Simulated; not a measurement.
# Relaxation around an S vacancy in Rb₂Ni₃S₄

An S vacancy in Rb₂Ni₃S₄, a crystal with space group Fmmm: charge state +1, in a supercell of 35 atoms whose total spin moment was set to 1 μB. The atoms were relaxed with PBEsol.

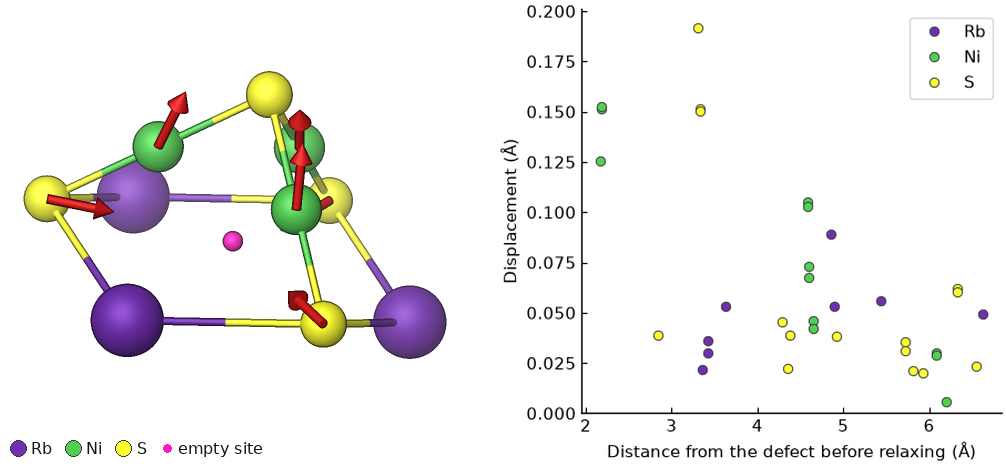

Left: the surroundings of the defect before relaxing, with arrows 8 times as long as the displacements. Right: how far each atom moves.

The nearest neighbours of the empty site are three Ni. Their distance from it grows from 2.18 to 2.25 Å on average. They don't all do so alike: afterwards they lie between 2.21 and 2.27 Å away. Most of their motion is sideways. The largest displacement is 0.19 Å; beyond 3.7 Å, half the shortest distance between a defect and its periodic image, no atom moves by more than 0.11 Å.

The run (relaxation of atoms, PBEsol, spin-polarised, Rb8Ni12S15, 35 atoms, charge +1, k-mesh 1×1×1, cutoff 420 eV) took 3.7 min on 4 threads of Arm Neoverse V2, shared host.
